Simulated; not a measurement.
# AlAu2: structure types compared, part 2 of 3

Aim: relax 2 candidate structures of AlAu2 by the same steps and rank them by energy.

DFT PBE, scalar-relativistic, plane waves, PAW.

### Step 4. Candidate B: TbCd2 type (P6/mmm, No. 191)

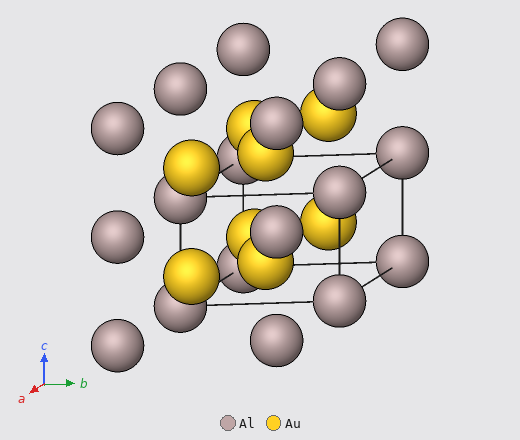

The start of candidate B, seen slightly off an axis (aluminium light grey, gold amber); 2×1×2 cells, with atoms on the faces drawn twice.

```
CELL_PARAMETERS angstrom
4.27441 0.00000 0.00000
-2.13721 3.70175 0.00000
0.00000 0.00000 3.00647
ATOMIC_POSITIONS crystal
Al 0.00000 0.00000 0.00000
Au 0.33333 0.66667 0.50000
Au 0.66667 0.33333 0.50000
```

### Step 5. Probe: one point at the start (candidate B)

input.yaml reads:

```yaml
crystal:
  lattice:
    - [4.2744137418, 0.0, 0.0]
    - [-2.1372068709, 3.7017508867, 0.0]
    - [0.0, 0.0, 3.0064696035]
  atoms:
    - { symbol: Al, position: [0.0, 0.0, 0.0] }
    - { symbol: Au, position: [0.3333333333, 0.6666666667, 0.5] }
    - { symbol: Au, position: [0.6666666667, 0.3333333333, 0.5] }
basis:
  ecutwfc: 420
kpoints:
  mp_grid: { grid: [6, 6, 6] }
hamiltonian:
  xc: pbe
scf:
  occupations: { method: gaussian, width: 0.1 }
  lower_state_search: "off"
output:
  forces: true
  stress: true
  eigenvalues: true
```

Started as:

```
> dft run input.yaml --threads 1 --pin off --max-ram 2560MiB --backend cpu --events-out ev --progress --plain --runs-dir out
```

Output (excerpt; [...] marks lines left out):

```text
Warning: RAYON_NUM_THREADS=1 ignored (pool sized by the plan → 1); use --threads N
[...]
Pseudopotentials: kind: paw
Pseudopotential: Al, paw, valence charge 3, recommended cutoff 420 eV (normal), Al.paw
Pseudopotential: Au, paw, valence charge 19, recommended cutoff 420 eV (normal), Au.paw
Functional definition: PBE
[...]
Crystal: 3 atoms, lattice volume = 47.571 Å³
[...]
Fermi energy:    18.574899 eV
[...]
--- Forces (eV/Å), atoms counted from 1 ---
  atom   1  Al     0.00000000    -0.00000000     0.00000000
  atom   2  Au     0.00000000     0.00000000    -0.00000000
  atom   3  Au    -0.00000000    -0.00000000     0.00000000
[...]
--- Stress (GPa, compression-positive) ---
       40.494952      -0.000000       0.000000
        0.000000      40.494952       0.000000
        0.000000       0.000000       5.962406
  P = ⅓ Tr σ = 28.9841 GPa (289.841 kbar)
--- Band table (eV; the first three rows and the last of 28) ---
[... band rows left out ...]
[...]
```

It took 1.6 s on 1 thread of Intel Xeon Platinum 8375C at 2.90GHz (Ice Lake), shared host; peak memory 0.37 GiB.

From the probe: pressure 29.0 GPa, largest force 0.00 eV/Å, gap on this mesh none (metal). With stress or forces this large, a rough relaxation on a coarse mesh goes ahead of the careful one.

### Step 6. Rough relaxation on the coarse mesh (candidate B)

input.yaml, as its differences from that of step 5:

```diff
@@ -22 +22,6 @@
   eigenvalues: true
+relax:
+  adjacent_minimum: "off"
+  f_tol: 0.04
+  max_steps: 70
+  cell: { stress_tol: 0.4 }
```

Started as:

```
> dft run input.yaml --threads 1 --pin off --max-ram 2560MiB --backend cpu --events-out ev --progress --plain --runs-dir out
```

Output:

```text
Warning: RAYON_NUM_THREADS=1 ignored (pool sized by the plan → 1); use --threads N
[... 9 set-up lines as earlier in the session ...]
Crystal: 3 atoms, lattice volume = 47.571 Å³
Basis set: ecut = 420 eV, 917 PW (Γ), exchange–correlation on 60×60×48 points (8 copies of the dense FFT grid, shifted against one another)
Bands: 25, of which v1, the nominal top of the filled ones, is band 21 counted from 1 (20 counted from 0)
Symmetry: 24 space group operations
Space group: P6/mmm (ITA 191), of the structure as read, at distance tolerance 3.6e-5 Å
k-points: 28 of 216
[... 8 set-up lines as earlier in the session ...]
SCF iter   1: F=—  HF=-26835.338444 eV  |F-HF|=—  |Δ(HF+E_count)|=         —  Δρ=4.99e-3  dr2=1.44e-2  ethr=1.77e-3  ⟨swp⟩=5.1  Hψ=2635  notcnv=0
preconditioner: auto → none  [insulator: Δε(μ)=0.168 eV  Ē_g=9.579 eV  σ=0.100 eV  W_gap=0.68  n_scr=8 (ndim 8)  ℏωp=26.9 eV  f_vac=0.000  D(μ)=0.53/eV (n_scr^D=0)  ε∞_Penn≈8.9]
SCF iter   2: F=—  HF=-26835.337298 eV  |F-HF|=—  |Δ(HF+E_count)|=   1.15e-3  Δρ=2.14e-3  dr2=1.05e-3  ethr=3.50e-5  ⟨swp⟩=2.4  Hψ=1221  notcnv=0
SCF iter   3: F=—  HF=-26835.337410 eV  |F-HF|=—  |Δ(HF+E_count)|=   1.12e-4  Δρ=7.05e-4  dr2=8.59e-5  ethr=2.55e-6  ⟨swp⟩=2.4  Hψ=994  notcnv=0
SCF iter   4: F=—  HF=-26835.337451 eV  |F-HF|=—  |Δ(HF+E_count)|=   4.02e-5  Δρ=1.20e-4  dr2=2.56e-6  ethr=2.10e-7  ⟨swp⟩=2.1  Hψ=1001  notcnv=0
iter 5 did not close the SCF: its close was put off for the readings that it lacked (scf_convergence_deferred on its scf_iter line)
SCF iter   5: F=-26835.337452 eV  HF=-26835.337452 eV  |F-HF|=1.94e-8  |Δ(HF+E_count)|=   1.56e-6  Δρ=1.34e-5  dr2=3.24e-8  ethr=6.24e-9  ⟨swp⟩=2.0  Hψ=994  notcnv=0
SCF iter   6: F=-26835.337452 eV  HF=-26835.337452 eV  |F-HF|=3.27e-10  |Δ(HF+E_count)|=   2.32e-8  Δρ=2.04e-6  dr2=6.07e-10  ethr=7.90e-11  ⟨swp⟩=3.5  Hψ=2623  notcnv=0
SCF 1 converged in 6 iterations: F = -26835.337452 eV  dr2 = 6.07e-10
relax step   1: F+E_penalty+E_count = -26835.33745223 eV  Δ(F+E_penalty+E_count) = +0.000e0 eV  max|allowed force component| = 2.220e-16 eV/Å  Δτ_max = 0.0000 Å  P = +28.984 GPa  Ω = 47.571 Å³  (6 SCF iters, dr2 threshold 1.00e-7 eV, accepted)
Crystal: 3 atoms, lattice volume = 52.660 Å³
Basis set: ecut = 420 eV, 1001 PW (Γ), exchange–correlation on 60×60×48 points (8 copies of the dense FFT grid, shifted against one another)
[... 2 set-up lines as earlier in the session ...]
iter 1 solved again at ethr=1.95e-4 eV; its pass at ethr=3.10e-3 eV (dr2=7.99e-2 eV) is discarded
SCF iter   1: F=—  HF=-26836.065534 eV  |F-HF|=—  |Δ(HF+E_count)|=         —  Δρ=9.75e-3  dr2=8.09e-2  ethr=1.95e-4  ⟨swp⟩=1.0  Hψ=3971  notcnv=0
preconditioner: auto → none  [insulator: Δε(μ)=0.113 eV  Ē_g=8.843 eV  σ=0.100 eV  W_gap=0.57  n_scr=8 (ndim 8)  ℏωp=25.6 eV  f_vac=0.000  D(μ)=1.11/eV (n_scr^D=6)  ε∞_Penn≈9.4]
SCF iter   2: F=—  HF=-26836.043608 eV  |F-HF|=—  |Δ(HF+E_count)|=   2.19e-2  Δρ=3.61e-3  dr2=3.94e-3  ethr=1.95e-4  ⟨swp⟩=2.0  Hψ=1104  notcnv=0
SCF iter   3: F=—  HF=-26836.042508 eV  |F-HF|=—  |Δ(HF+E_count)|=   1.10e-3  Δρ=1.02e-3  dr2=3.15e-4  ethr=9.61e-6  ⟨swp⟩=2.6  Hψ=1261  notcnv=0
SCF iter   4: F=—  HF=-26836.042482 eV  |F-HF|=—  |Δ(HF+E_count)|=   2.66e-5  Δρ=1.77e-4  dr2=7.65e-6  ethr=7.69e-7  ⟨swp⟩=2.5  Hψ=1119  notcnv=0
SCF iter   5: F=—  HF=-26836.042444 eV  |F-HF|=—  |Δ(HF+E_count)|=   3.82e-5  Δρ=2.25e-5  dr2=8.91e-8  ethr=1.87e-8  ⟨swp⟩=2.5  Hψ=1236  notcnv=0
SCF iter   6: F=-26836.042444 eV  HF=-26836.042444 eV  |F-HF|=4.44e-10  |Δ(HF+E_count)|=   4.32e-8  Δρ=3.17e-6  dr2=1.72e-9  ethr=2.17e-10  ⟨swp⟩=2.1  Hψ=2278  notcnv=0
the search or the solves at the SCF's close seem to have found levels that the self-consistency loop had missed (the run counts 1). By its estimate they hold under 1e-12 electrons; where the run keeps them, the occupations were computed again with them
SCF 2 converged in 6 iterations: F = -26836.042444 eV  dr2 = 1.72e-9
relax step   2: F+E_penalty+E_count = -26836.04244362 eV  Δ(F+E_penalty+E_count) = -7.050e-1 eV  max|allowed force component| = 3.701e-17 eV/Å  Δτ_max = 0.0000 Å  P = +6.370 GPa  Ω = 52.660 Å³  energy of the carried Pulay correction = -2.419e-3 eV  (6 SCF iters, dr2 threshold 3.00e-7 eV, accepted)
Crystal: 3 atoms, lattice volume = 53.439 Å³
Basis set: ecut = 420 eV, 1023 PW (Γ), exchange–correlation on 60×60×48 points (8 copies of the dense FFT grid, shifted against one another)
iter 1 solved again at ethr=4.49e-5 eV; its pass at ethr=3.10e-3 eV (dr2=1.84e-2 eV) is discarded
SCF iter   1: F=—  HF=-26836.192032 eV  |F-HF|=—  |Δ(HF+E_count)|=         —  Δρ=6.82e-3  dr2=1.71e-2  ethr=4.49e-5  ⟨swp⟩=1.0  Hψ=3523  notcnv=0
preconditioner: auto → none  [metal: Δε(μ)=0.070 eV  Ē_g=8.576 eV  σ=0.100 eV  W_gap=0.38  n_scr=8 (ndim 8)  ℏωp=25.4 eV  f_vac=0.000  D(μ)=0.87/eV (n_scr^D=6)]
SCF iter   2: F=—  HF=-26836.187761 eV  |F-HF|=—  |Δ(HF+E_count)|=   4.27e-3  Δρ=2.51e-3  dr2=1.42e-3  ethr=4.18e-5  ⟨swp⟩=2.5  Hψ=1012  notcnv=0
SCF iter   3: F=—  HF=-26836.187798 eV  |F-HF|=—  |Δ(HF+E_count)|=   3.70e-5  Δρ=6.36e-4  dr2=8.33e-5  ethr=3.45e-6  ⟨swp⟩=1.5  Hψ=798  notcnv=0
SCF iter   4: F=—  HF=-26836.187770 eV  |F-HF|=—  |Δ(HF+E_count)|=   2.75e-5  Δρ=6.21e-5  dr2=1.71e-6  ethr=2.03e-7  ⟨swp⟩=2.1  Hψ=1014  notcnv=0
iter 5 did not close the SCF: its close was put off for the readings that it lacked (scf_convergence_deferred on its scf_iter line)
SCF iter   5: F=-26836.187770 eV  HF=-26836.187770 eV  |F-HF|=1.54e-9  |Δ(HF+E_count)|=   4.80e-7  Δρ=1.46e-5  dr2=4.10e-8  ethr=4.17e-9  ⟨swp⟩=2.2  Hψ=1121  notcnv=0
SCF iter   6: F=-26836.187770 eV  HF=-26836.187770 eV  |F-HF|=2.29e-10  |Δ(HF+E_count)|=   8.43e-9  Δρ=2.48e-6  dr2=1.57e-9  ethr=1.00e-10  ⟨swp⟩=2.0  Hψ=2256  notcnv=0
SCF 3 converged in 6 iterations: F = -26836.187770 eV  dr2 = 1.57e-9
relax step   3: F+E_penalty+E_count = -26836.18776966 eV  Δ(F+E_penalty+E_count) = -1.453e-1 eV  max|allowed force component| = 4.318e-17 eV/Å  Δτ_max = 0.0000 Å  P = +2.480 GPa  Ω = 53.439 Å³  energy of the carried Pulay correction = -2.873e-3 eV  (6 SCF iters, dr2 threshold 3.00e-7 eV, accepted)
[... 12 lines left out ...]
relax step   4: F+E_penalty+E_count = -26836.34897151 eV  Δ(F+E_penalty+E_count) = -1.612e-1 eV  max|allowed force component| = 1.850e-16 eV/Å  Δτ_max = 0.0000 Å  P = -0.405 GPa  Ω = 53.757 Å³  energy of the carried Pulay correction = -3.214e-3 eV  (6 SCF iters, dr2 threshold 3.00e-7 eV, accepted)
[... 13 lines left out ...]
relax step   5: F+E_penalty+E_count = -26836.19971757 eV  Δ(F+E_penalty+E_count) = +1.493e-1 eV  max|allowed force component| = 1.727e-16 eV/Å  Δτ_max = 0.0000 Å  P = +11.259 GPa  Ω = 49.673 Å³  energy of the carried Pulay correction = -1.498e-3 eV  (6 SCF iters, dr2 threshold 3.00e-7 eV, rejected (line search))
[... 11 lines left out ...]
relax step   6: F+E_penalty+E_count = -26836.34833371 eV  Δ(F+E_penalty+E_count) = +6.378e-4 eV  max|allowed force component| = 9.869e-17 eV/Å  Δτ_max = 0.0000 Å  P = -0.937 GPa  Ω = 53.953 Å³  energy of the carried Pulay correction = -3.335e-3 eV  (7 SCF iters, rejected (line search))
[... 11 lines left out ...]
relax step   7: F+E_penalty+E_count = -26836.35047713 eV  Δ(F+E_penalty+E_count) = -1.506e-3 eV  max|allowed force component| = 5.551e-17 eV/Å  Δτ_max = 0.0000 Å  P = -0.122 GPa  Ω = 53.601 Å³  energy of the carried Pulay correction = -3.160e-3 eV  (6 SCF iters, accepted)
[... 12 lines left out ...]
relax step   8: F+E_penalty+E_count = -26836.35074270 eV  Δ(F+E_penalty+E_count) = -2.656e-4 eV  max|allowed force component| = 2.035e-16 eV/Å  Δτ_max = 0.0000 Å  P = +0.008 GPa  Ω = 53.529 Å³  energy of the carried Pulay correction = -3.137e-3 eV  (6 SCF iters, dr2 threshold 3.00e-7 eV, accepted)
Basis set: ecut = 420 eV, 1047 PW (Γ), exchange–correlation on 64×64×40 points (8 copies of the dense FFT grid, shifted against one another)
[... 1 set-up line as earlier in the session ...]
iter 1 solved again at ethr=2.46e-7 eV; its pass at ethr=3.10e-3 eV (dr2=1.01e-4 eV) is discarded
SCF iter   1: F=—  HF=-26836.348054 eV  |F-HF|=—  |Δ(HF+E_count)|=         —  Δρ=2.70e-3  dr2=9.86e-5  ethr=2.46e-7  ⟨swp⟩=3.0  Hψ=4429  notcnv=0
preconditioner: auto → none  [metal: Δε(μ)=0.081 eV  Ē_g=8.578 eV  σ=0.100 eV  W_gap=0.38  n_scr=8 (ndim 8)  ℏωp=25.4 eV  f_vac=0.000  D(μ)=1.04/eV (n_scr^D=6)]
SCF iter   2: F=—  HF=-26836.355183 eV  |F-HF|=—  |Δ(HF+E_count)|=   7.13e-3  Δρ=1.35e-3  dr2=2.46e-5  ethr=2.40e-7  ⟨swp⟩=1.1  Hψ=703  notcnv=0
SCF iter   3: F=—  HF=-26836.357368 eV  |F-HF|=—  |Δ(HF+E_count)|=   2.18e-3  Δρ=8.72e-5  dr2=2.56e-6  ethr=6.00e-8  ⟨swp⟩=2.4  Hψ=1050  notcnv=0
SCF iter   4: F=—  HF=-26836.357385 eV  |F-HF|=—  |Δ(HF+E_count)|=   1.65e-5  Δρ=8.24e-6  dr2=4.90e-8  ethr=6.25e-9  ⟨swp⟩=2.0  Hψ=989  notcnv=0
iter 5 did not close the SCF: its close was put off for the readings that it lacked (scf_convergence_deferred on its scf_iter line)
SCF iter   5: F=-26836.357385 eV  HF=-26836.357385 eV  |F-HF|=5.38e-10  |Δ(HF+E_count)|=   6.96e-9  Δρ=1.45e-6  dr2=3.76e-10  ethr=1.20e-10  ⟨swp⟩=2.0  Hψ=1022  notcnv=0
SCF iter   6: F=-26836.357385 eV  HF=-26836.357385 eV  |F-HF|=2.91e-11  |Δ(HF+E_count)|=  6.77e-10  Δρ=2.94e-7  dr2=1.66e-11  ethr=1.00e-12  ⟨swp⟩=2.0  Hψ=2245  notcnv=0
SCF 9 converged in 6 iterations: F = -26836.357385 eV  dr2 = 1.66e-11
relax step   9: F+E_penalty+E_count = -26836.35738485 eV  Δ(F+E_penalty+E_count) = -6.642e-3 eV  max|allowed force component| = 2.035e-16 eV/Å  Δτ_max = 0.0000 Å  P = +0.195 GPa  Ω = 53.529 Å³  stress off target by 2.93e-1 GPa  SCF on the basis re-selected at this cell (its energy is not comparable with the rows above)  (6 SCF iters)
basis re-selected at this cell: Δ(F+E_penalty+E_count) = -6.642e-3 eV, ΔP = +0.186 GPa vs the last step (what re-selecting the basis moved, of the pressure what is left beyond the Pulay correction that the steps carried, after the strain that the cell walked since its last selection, with what the two solves' SCF thresholds leave and, on support functions, any second-order correction that the steps lacked; it is no measure of the basis error at this ecutwfc). The dense FFT grid was sized anew with the basis: this SCF ran on 32×32×20 points, the steps before it on 30×30×24, so part of this shift can come from that change (see relax.cell in the input reference). This SCF's stress stands 2.93e-1 GPa from its target on what of the cell is left free (relax.cell.stress_tol is 4.00e-1 GPa) and its largest allowed force component is 2.04e-16 eV/Å (relax.f_tol is 4.00e-2 eV/Å): within both
SCF converged after 6 iterations
Free energy (F): -26836.357385 eV
Harris-Foulkes:  -26836.357385 eV  (|F-HF|=2.91e-11)
Internal energy: -26836.352164 eV  (E = F + TS)
E sigma→0 (E₀):  -26836.354774 eV
Entropy (-TS):   -0.005221 eV (-1.740 meV/atom)
Fermi energy:    15.781713 eV
--- Per-component energies (eV) ---
  E_band       = -581.049564
  E_kinetic    = 1230.853747
  E_local      = -4935.821534  (includes V_loc(G=0)·N_el)
  E_nonlocal   = 155.890505
  E_hartree    = 2136.460487
  E_xc         = -495.801019
  E_vxc        = -579.591592  (∫ρ·V_xc dr)
  E_paw        = -19879.467961  (= ΣΔE_a)
  E_vpaw       = -725.304398  (= ΣTr[D̂ρ^β])
  E_aug_tail   = 0.002790  (compensation charges beyond the density's cutoff)
  E_ewald      = -5048.469179
  E_smearing   = -0.005221  (= −TS)
  E_closure    = 0.000000  (closes the sum)
  Σ components = -26836.357385   (vs F -26836.357385, Δ=0.00e0)
--- Forces (eV/Å), atoms counted from 1 ---
  atom   1  Al    -0.00000000     0.00000000     0.00000000
  atom   2  Au     0.00000000    -0.00000000    -0.00000000
  atom   3  Au     0.00000000     0.00000000     0.00000000
  max |Σ_I F_I| component: 2.78e-17 eV/Å
--- Stress (GPa, compression-positive) ---
        0.292719       0.000000      -0.000000
        0.000000       0.292719      -0.000000
       -0.000000      -0.000000      -0.001463
  P = ⅓ Tr σ = 0.1947 GPa (1.947 kbar)
--- Band table (eV; the first three rows and the last of 28) ---
  k-point 0: bands = ["-90.1467", "-90.1319", "-41.6651", "-41.6651", "-41.5107", "-41.5100", "-41.5100", "-41.4830", "5.5002", "9.0831", "9.7278", "10.1197", "10.1197", "10.6317", "10.6317", "11.9002", "11.9002", "12.8541", "12.8541", "14.9697", "17.4090", "17.4090", "18.1821", "18.1821", "18.7814"]
  k-point 1: bands = ["-90.1450", "-90.1302", "-41.6610", "-41.6610", "-41.5550", "-41.5260", "-41.5065", "-41.5065", "6.0829", "9.6516", "10.2859", "10.2859", "10.5709", "10.5709", "10.6118", "11.3203", "11.3203", "12.4237", "12.4237", "15.3831", "18.5426", "18.5426", "18.5743", "18.5743", "19.0055"]
  k-point 2: bands = ["-90.1415", "-90.1267", "-41.6528", "-41.6528", "-41.6430", "-41.6112", "-41.4994", "-41.4994", "7.5247", "9.9436", "9.9436", "10.6710", "10.6710", "10.9153", "11.0492", "11.0492", "11.6533", "11.6533", "12.7535", "16.6353", "16.8733", "19.5190", "19.5190", "19.8836", "20.8500"]
  k-point 27: bands = ["-90.1324", "-90.1324", "-41.6700", "-41.6700", "-41.6638", "-41.5725", "-41.5725", "-41.4805", "8.6644", "9.5038", "9.9104", "9.9104", "10.3423", "10.3423", "11.7125", "12.7112", "12.7112", "13.3721", "13.6702", "15.8635", "16.5863", "16.5863", "16.7803", "16.7803", "23.1350"]
--- Relaxed structure (8 steps of the walk, 6 accepted, 1 SCFs on fresh bases) ---
  F+E_penalty+E_count = -26836.35738485 eV   max|allowed force component| = 2.035e-16 eV/Å   (the final SCF, on the basis selected at the relaxed cell)
  cell:  # Å, volume = 53.5289 Å³
    - [4.711853656695549, -1.1833202403275973e-36, 7.573249538096623e-35]
    - [-2.3559268283477746, 4.080584965612946, 1.9419971833383287e-18]
    - [5.326752605462767e-35, 1.5772416028261539e-18, 2.784029203899114]
  atoms:
    - { symbol: Al, position: [1.27715979489578e-34, 2.1100058120200115e-34, -7.117724250193838e-36] }
    - { symbol: Au, position: [0.33333333333333326, 0.6666666666666665, 0.5] }
    - { symbol: Au, position: [0.6666666666666665, 0.33333333333333326, 0.5] }
```

Wall time 16 s (1 thread of Intel Xeon Platinum 8375C at 2.90GHz (Ice Lake), shared host); peak memory 0.39 GiB.

The steps of the relaxation:

| step | energy from step 1 (eV/cell) | largest force component (eV/Å) | pressure (GPa) | volume (Å³) |
| --- | --- | --- | --- | --- |
| 1 | 0.0000 | 0.0000 | 28.98 | 47.57 |
| 2 | -0.7050 | 0.0000 | 6.37 | 52.66 |
| 3 | -0.8503 | 0.0000 | 2.48 | 53.44 |
| 4 | -1.0115 | 0.0000 | -0.41 | 53.76 |
| 5 | -0.8623 | 0.0000 | 11.26 | 49.67 |
| 6 | -1.0109 | 0.0000 | -0.94 | 53.95 |
| 7 | -1.0130 | 0.0000 | -0.12 | 53.60 |
| 8 | -1.0133 | 0.0000 | 0.01 | 53.53 |
| 9 | -1.0199 | 0.0000 | 0.19 | 53.53 |

Step 1 is the start. Step 9 repeats the geometry before it on a plane-wave basis chosen anew for that cell, so its energy need not be comparable with the rows above. Steps 5, 6 were tried and not accepted.

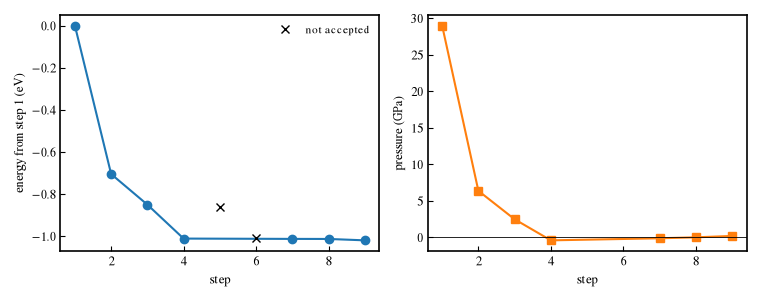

Energy and pressure along the relaxation.

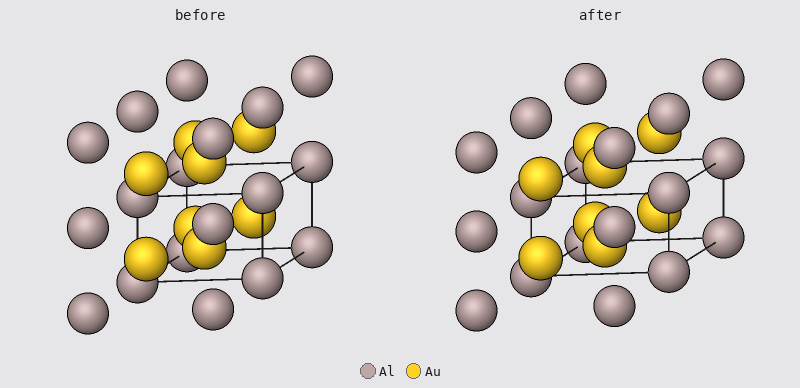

The structure before (left) and after (right) the relaxation, drawn at the same scale.

|  | before | after | change |
| --- | --- | --- | --- |
| a (Å) | 4.274 | 4.712 | +10.2 % |
| b (Å) | 4.274 | 4.712 | +10.2 % |
| c (Å) | 3.006 | 2.784 | -7.4 % |
| volume (Å³/atom) | 15.86 | 17.84 | +12.5 % |
| shortest distance (Å) | 2.468 | 2.720 | +10.2 % |
| space group (0.01 Å) | P6/mmm | P6/mmm | same |

The run keeps the 24 symmetry operations of the start, so it could not have lowered the symmetry.

### Step 7. Relaxing cell and atoms (candidate B)

input.yaml reads:

```yaml
crystal:
  lattice:
    - [4.7118536567, 0.0, 0.0]
    - [-2.3559268283, 4.0805849656, 0.0]
    - [0.0, 0.0, 2.7840292039]
  atoms:
    - { symbol: Al, position: [0.0, 0.0, 0.0] }
    - { symbol: Au, position: [0.3333333333, 0.6666666667, 0.5] }
    - { symbol: Au, position: [0.6666666667, 0.3333333333, 0.5] }
basis:
  ecutwfc: 420
kpoints:
  mp_grid: { grid: [12, 12, 16] }
hamiltonian:
  xc: pbe
scf:
  occupations: { method: gaussian, width: 0.1 }
output:
  forces: true
  stress: true
  eigenvalues: true
relax:
  adjacent_minimum: "off"
  f_tol: 0.01
  max_steps: 80
  cell: { stress_tol: 0.05 }
```

Started as:

```
> dft run input.yaml --threads 1 --pin off --max-ram 2560MiB --backend cpu --events-out ev --progress --plain --runs-dir out
```

Output (excerpt; [...] marks lines left out):

```text
Warning: RAYON_NUM_THREADS=1 ignored (pool sized by the plan → 1); use --threads N
[...]
[... 4 set-up lines as earlier in the session ...]
[...]
Crystal: 3 atoms, lattice volume = 53.529 Å³
[...]
  F+E_penalty+E_count = -26836.32169507 eV   max|allowed force component| = 5.860e-17 eV/Å   (the final SCF, on the basis selected at the relaxed cell)
  cell:  # Å, volume = 53.5482 Å³
    - [4.711365603034343, -2.886454736335064e-11, 0.0]
    - [-2.3556828014921747, 4.080162298758365, 0.0]
    - [0.0, 0.0, 2.7856095953333475]
  atoms:
    - { symbol: Al, position: [-4.4909159498834043e-35, 1.179934960649336e-35, 0.0] }
    - { symbol: Au, position: [0.3333333333333333, 0.6666666666666666, 0.5] }
    - { symbol: Au, position: [0.6666666666666666, 0.33333333333333326, 0.5] }
```

Run time: 43 s. Hardware: 1 thread of Intel Xeon Platinum 8375C at 2.90GHz (Ice Lake), shared host; peak memory 0.52 GiB.

The steps of the relaxation:

| step | energy from step 1 (eV/cell) | largest force component (eV/Å) | pressure (GPa) | volume (Å³) |
| --- | --- | --- | --- | --- |
| 1 | 0.0000 | 0.0000 | 0.05 | 53.53 |
| 2 | 0.0000 | 0.0000 | -0.05 | 53.57 |
| 3 | 0.0000 | 0.0000 | 0.00 | 53.55 |
| 4 | 0.0000 | 0.0000 | 0.00 | 53.55 |

Step 1 is the start. Step 4 repeats the geometry before it on a plane-wave basis chosen anew for that cell, so its energy need not be comparable with the rows above.

|  | before | after | change |
| --- | --- | --- | --- |
| a (Å) | 4.712 | 4.711 | 0.0 % |
| b (Å) | 4.712 | 4.711 | 0.0 % |
| c (Å) | 2.784 | 2.786 | +0.1 % |
| volume (Å³/atom) | 17.84 | 17.85 | 0.0 % |
| shortest distance (Å) | 2.720 | 2.720 | 0.0 % |
| space group (0.01 Å) | P6/mmm | P6/mmm | same |

The run keeps the 24 symmetry operations of the start, so it could not have lowered the symmetry.

[end of part 2 of 3]
